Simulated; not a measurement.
# Formation energy and levels of the vacancy V_Si in ThSiO4 (I4_1/amd)

Charge states of V_Si in ThSiO4 (I4_1/amd), set against the band edges. Model: a cell of 48 host atoms with 1 Si taken out.

Program: an electronic-structure code. Level of theory: place-levels on PBEsol runs: charge-transition levels and formation energies with image-charge correction and potential alignment at the atomic sites. Results are calculated unless marked as measured.

## 1. The structure

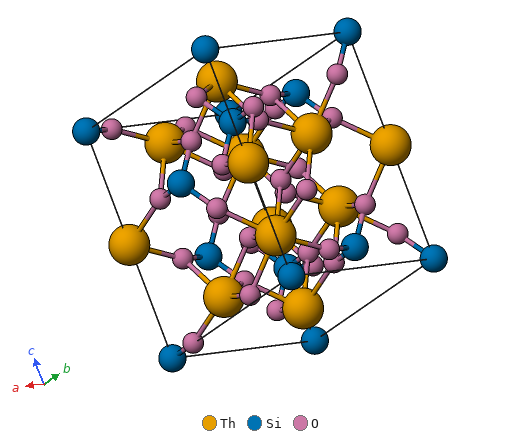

The cell as given, slightly off an axis (thorium orange, silicon blue, oxygen pink). Bonds to atoms that aren't drawn are left out. Some periodic images of atoms are drawn too.

The cell holds 47 atoms: 8 Th, 7 Si and 32 O. Its edges and angles: a = 9.515 Å, b = 9.515 Å, c = 10.083 Å, α = 58.0°, β = 58.0°, γ = 64.0°. It derives from ThSiO4 (space group I4_1/amd). Nearest the centre at fractional (0.500, 0.500, 0.500): O30 at 1.64 Å, O17 at 1.64 Å, O46 at 1.64 Å, O33 at 1.64 Å, Th4 at 3.15 Å, Th2 at 3.15 Å, O37 at 3.49 Å, O40 at 3.49 Å.

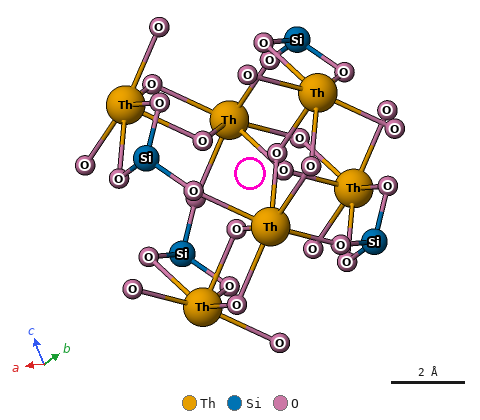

The atoms within 5 Å of the centre. A ring marks the centre wherever it is empty.

The host's dielectric constants go in as inputs: (3.70, 3.70, 3.93) for the electrons alone, (13.47, 13.47, 11.97) with the ions, from a response run on this crystal (DFPT, PBEsol) at that run's own cell.

The cell's shortest repeat is 9.5 Å.

## 2. What was run first

A transition level is the Fermi level at which two charge states cost the same, so each charge needs its own total energy, at its own relaxed structure.

Random displacements of about 0.05 Å break the site symmetry at the start, so that the relaxation can reach a distorted minimum if there is one. Forces are taken at the zone centre alone. The cell holds 4 electrons more than the neutral one, with a uniform background that keeps it neutral on the whole.

The sampling was tested on the host first: at the k-points planned (1x1x1 Gamma-centred) its energy lies 0.000 eV an atom from the dense-mesh value, under the bound of 0.02 eV set for this test; that bounds the host's error, not the defect's.

One state's input; the others differ in charge, spin, start and seed, and in occupations where the table says so.

Input file qm4.relax/input.yaml:

```yaml
crystal:
  lattice:
    - [0.0, 7.12975487, 6.30160584]
    - [7.12975487, 0.0, 6.30160584]
    - [7.12975487, 7.12975487, 0.0]
  atoms:
    - { symbol: Th, position: [0.0, 0.0, 0.5] }
    - { symbol: Th, position: [0.25, 0.25, 0.75] }
[... 1 atom line left out ...]
    - { symbol: Th, position: [0.75, 0.75, 0.25] }
    - { symbol: Th, position: [0.125, 0.625, 0.375] }
[... 2 atom lines left out ...]
    - { symbol: Th, position: [0.875, 0.375, 0.125] }
[... 8 atom lines left out ...]
    - { symbol: O, position: [0.49484005, 0.67207044, 0.50515995] }
[... 2 atom lines left out ...]
    - { symbol: O, position: [0.11984005, 0.79707044, 0.70292956] }
[... 1 atom line left out ...]
    - { symbol: O, position: [0.61984005, 0.29707044, 0.20292956] }
    - { symbol: O, position: [0.86984005, 0.54707044, 0.45292956] }
[... 1 atom line left out ...]
    - { symbol: O, position: [0.29707044, 0.61984005, 0.88015995] }
    - { symbol: O, position: [0.54707044, 0.86984005, 0.13015995] }
    - { symbol: O, position: [0.79707044, 0.11984005, 0.38015995] }
[... 2 atom lines left out ...]
    - { symbol: O, position: [0.67207044, 0.49484005, 0.32792956] }
[... 2 atom lines left out ...]
    - { symbol: O, position: [0.32792956, 0.50515995, 0.49484005] }
[... 2 atom lines left out ...]
    - { symbol: O, position: [0.20292956, 0.88015995, 0.29707044] }
    - { symbol: O, position: [0.45292956, 0.13015995, 0.54707044] }
    - { symbol: O, position: [0.70292956, 0.38015995, 0.79707044] }
[... 1 atom line left out ...]
    - { symbol: O, position: [0.13015995, 0.45292956, 0.86984005] }
    - { symbol: O, position: [0.38015995, 0.70292956, 0.11984005] }
[... 1 atom line left out ...]
    - { symbol: O, position: [0.88015995, 0.20292956, 0.61984005] }
[... 2 atom lines left out ...]
    - { symbol: O, position: [0.50515995, 0.32792956, 0.67207044] }
    - { symbol: O, position: [0.75515995, 0.57792956, 0.92207044] }
  host:
    repeats: [1, 1, 1]
    atoms:
      - { symbol: Th, position: [0.0, 0.0, 0.5] }
      - { symbol: Th, position: [0.25, 0.25, 0.75] }
      # ... 46 more atoms of the perfect host
total_charge: -4
basis:
  ecutwfc: 420
  xc_grid: 2
hamiltonian:
  xc: pbesol
kpoints:
  mp_grid: { grid: [1, 1, 1] }
scf:
  occupations: { method: fixed }
  max_iter: 80
output:
  forces: true
  charged_corrections:
    epsilon: [3.7, 3.7, 3.93]
    static_epsilon: [13.47, 13.47, 11.97]
    defect_position: [0.5, 0.5, 0.5]
relax:
  f_tol: 0.02
  max_steps: 80
  random_displacement: { amplitude: 0.05, seed: 452 }
checkpoint:
  write: "../qm4.relax.run"
  compress: false
  write_wavefunctions: true
  write_every: 100000
```

Command:

```console
$ dft run input.yaml --threads 4 --pin off --max-ram 7536MiB --backend cpu --events-out ev --progress --plain --runs-dir out
```

The run of this state that the levels use, under PBEsol:

Input file qm4.point/input.yaml:

```yaml
crystal:
  checkpoint: "../qm4.relax.run"
  host: checkpoint
total_charge: -4
basis:
  ecutwfc: 420
  xc_grid: 2
hamiltonian:
  xc: pbesol
kpoints:
  mp_grid: { grid: [1, 1, 1] }
scf:
  occupations: { method: fermi_dirac, width: 0.01 }
  max_iter: 80
output:
  forces: true
  eigenvalues: true
  charged_corrections:
    epsilon: [3.7, 3.7, 3.93]
    static_epsilon: [13.47, 13.47, 11.97]
    defect_position: [0.5, 0.5, 0.5]
  eigenstates: { localisation: true }
  populations: true
  band_densities: [{ bands: [v1, v1] }, { bands: [c1, c1] }]
  write_density: true
  write_potential: true
  volumetric_format: npy
  elf: true
checkpoint:
  read: "../qm4.relax.run"
  write: "../qm4.point.run"
  compress: false
  write_wavefunctions: false
  write_every: 100000
```

Relaxations under PBEsol at the zone centre alone; times on 4 threads of Arm Neoverse V2, shared host:

| charge | moment (μB) | occupations | outcome | steps | largest displacement against the far atoms (Å) | time |
| --- | --- | --- | --- | --- | --- | --- |
| −4 | 0 | fixed | converged | 6 | 0.35 | 16 s |
| −3 | 1 | fixed | converged | 9 | 0.31 | 76 s |
| −2 | 0 | fixed | not converged | - | - | 12 s |
| −2 | 0 | fermi-dirac | converged | 5 | 0.26 | 29 s |
| −2 | 2 | fixed | converged | 6 | 0.25 | 38 s |
| −1 | 1 | fixed | converged | 9 | 0.22 | 90 s |
| −1 | 3 | fixed | converged | 6 | 0.19 | 43 s |
| 0 | 0 | fixed | not converged | - | - | 12 s |
| 0 | 0 | fermi-dirac | converged | 7 | 0.20 | 28 s |
| 0 | 2 | fixed | converged | 13 | 0.21 | 2.7 min |

Single points under PBEsol at the zone centre alone; times on 4 threads of Arm Neoverse V2, shared host:

| charge | moment (μB) | occupations | outcome | time |
| --- | --- | --- | --- | --- |
| −4 | 0 | fermi-dirac | converged | 3.1 s |
| −3 | 1 | fermi-dirac | converged | 18 s |
| −2 | 0 | fermi-dirac | converged | 2.9 s |
| −2 | 2 | fermi-dirac | converged | 12 s |
| −1 | 1 | fermi-dirac | converged | 18 s |
| −1 | 3 | fermi-dirac | converged | 13 s |
| 0 | 0 | fermi-dirac | converged | 3.6 s |
| 0 | 2 | fermi-dirac | converged | 12 s |

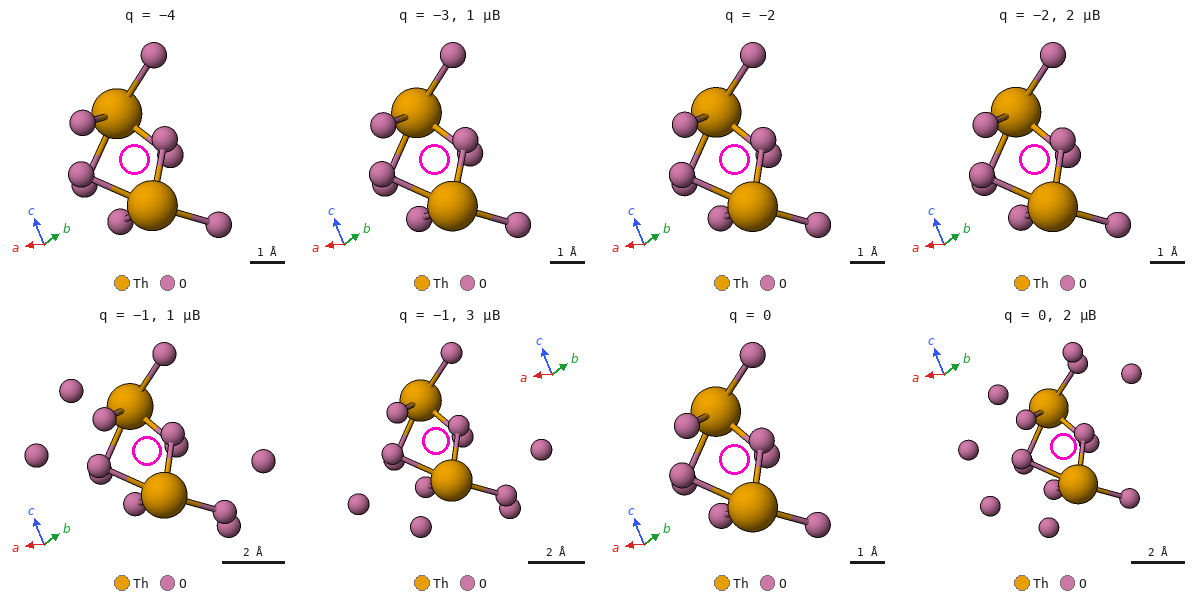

The structures near the centre after relaxation with PBEsol, by charge. A ring marks the centre wherever it is empty. Bonds to atoms that aren't drawn are left out.

Distances (Å) from the ideal centre to the nearest atoms after relaxation with PBEsol:

| charge | moment (μB) | 1. | 2. | 3. | 4. | 5. | 6. |
| --- | --- | --- | --- | --- | --- | --- | --- |
| −4 | 0 | O 1.99 | O 1.99 | O 1.99 | O 1.99 | Th 2.94 | Th 2.94 |
| −3 | 1 | O 1.93 | O 1.94 | O 1.94 | O 1.95 | Th 2.99 | Th 3.00 |
| −2 | 0 | O 1.90 | O 1.90 | O 1.90 | O 1.91 | Th 3.03 | Th 3.03 |
| −2 | 2 | O 1.87 | O 1.88 | O 1.88 | O 1.89 | Th 3.05 | Th 3.06 |
| −1 | 1 | O 1.83 | O 1.83 | O 1.83 | O 1.85 | Th 3.07 | Th 3.10 |
| −1 | 3 | O 1.81 | O 1.81 | O 1.81 | O 1.81 | Th 3.09 | Th 3.09 |
| 0 | 0 | O 1.83 | O 1.83 | O 1.83 | O 1.83 | Th 3.09 | Th 3.09 |
| 0 | 2 | O 1.80 | O 1.81 | O 1.82 | O 1.84 | Th 3.08 | Th 3.12 |

(Part 1 of 3 ends here.)

[Logs are printed without paths, hosts, clocks, repeated set-up lines and the standing remarks that a program may print on its own settings, such as how far it seeks lower states.]

[Hosts, paths, dates, database ids (printed as entryN), source tags and the programs' standing remarks are cut or masked in the printed files.]

[Where a table of states has a column of steps, it counts the stored structures, which are thinned; the runs took as many ionic steps or more.]

[A defect's name tells the site on which it was built; relaxed atoms can leave that site.]

[For some hosts the program warned that the k-mesh of the response run may be too coarse for force constants and the static dielectric constant; such warnings are not shown here.]
